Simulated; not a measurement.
# MgO (Periclase, Fm-3m): free strain along [001] against strain, fitted and tested on a withheld row

The database entry behind the starting cell differs from later determinations by our own check (about 0.1 % long), so it need not match the best structure at ambient conditions.

System: MgO (Periclase, Fm-3m), 1 O and 1 Mg in the cell. From the study “MgO (Periclase, Fm-3m) under biaxial strain in the (001) plane”.

Method: DFT PBEsol, scalar-relativistic, plane waves, PAW; PAW set soft_1. Settings shared by all rows: cutoff 420 eV. The PAW files were made for PBE; the program adapts parts of them to the functional of the run, but their partial waves stay those of PBE, an approximation that was not tested in this session. Only the zone centre was solved, so an instability at another wavevector cannot show here.

Stress is positive in compression; energies are extrapolated to zero smearing, and E0 is that at rest; the axis is the normal of the plane; the edges not held and the atoms are relaxed in each cell.

Results; the value marked ? is withheld:

| strain (%) | free strain along [001] (%) |
| --- | --- |
| -4 | 2.742 |
| -3 | ? |
| -2 | 1.295 |
| -1 | 0.629 |
| 0 | 0.000 |
| 1 | -0.600 |
| 2 | -1.168 |
| 3 | -1.706 |
| 4 | -2.218 |

Q: What free strain along [001] should the row at strain = -3 % hold? Fit a suitable law to the other rows.

**Law.** A free edge answers a strain in proportion at first, so a cubic holds the ratio and its change. In symbols, y = c0 + c1 x + c2 x² + c3 x³, both in %, with free strain along [001] in %.

**Fit.** Least squares on 8 rows gives c0 = -0.0016557, c1 = -0.61428, c2 = 0.016466 and c3 = -3.5752e-4.

| strain (%) | computed | fit | computed − fit |
| --- | --- | --- | --- |
| -4 | 2.742 | 2.7418 | 0.0002 |
| -2 | 1.295 | 1.2956 | -0.0006 |
| -1 | 0.629 | 0.6294 | -0.0004 |
| 0 | 0.000 | -0.0017 | 0.0017 |
| 1 | -0.600 | -0.5998 | -0.0002 |
| 2 | -1.168 | -1.1672 | -0.0008 |
| 3 | -1.706 | -1.7060 | 0.0000 |
| 4 | -2.218 | -2.2182 | 0.0002 |

At zero strain the ratio is −c1 = 0.614, which for a (001) plane of a cubic crystal is 2 C12/C11.

**Prediction.** At strain = -3 % the law predicts 1.9990 %. The computed value is 1.999 %, within one unit of its last digit of the prediction. The row lies between fitted rows, so this is an interpolation. The miss is of the size of the rounding of the printed values.

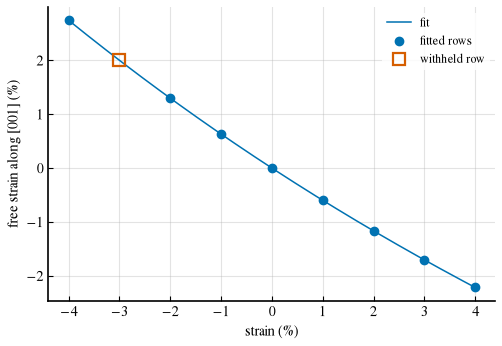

The rows, the fitted law and the withheld row.

Measured cost of this study's runs, whether or not they are used above (PBEsol, MgO, 2 atoms, cutoff 420 eV), all on 4 threads of Arm Neoverse V1, shared host:

| run | k-mesh | runs | wall time |
| --- | --- | --- | --- |
| cell relaxation | 10×10×10 | 1 | 1.4 s |
| cell relaxation | 12×12×12 | 9 | 0.98 to 4.9 s each |
| DFPT phonons | 12×12×12 | 9 | 4.6 to 21 s each |

[Hosts, paths, dates, database ids (printed as entryN), source tags and the programs' standing remarks are cut or masked in the printed files.]
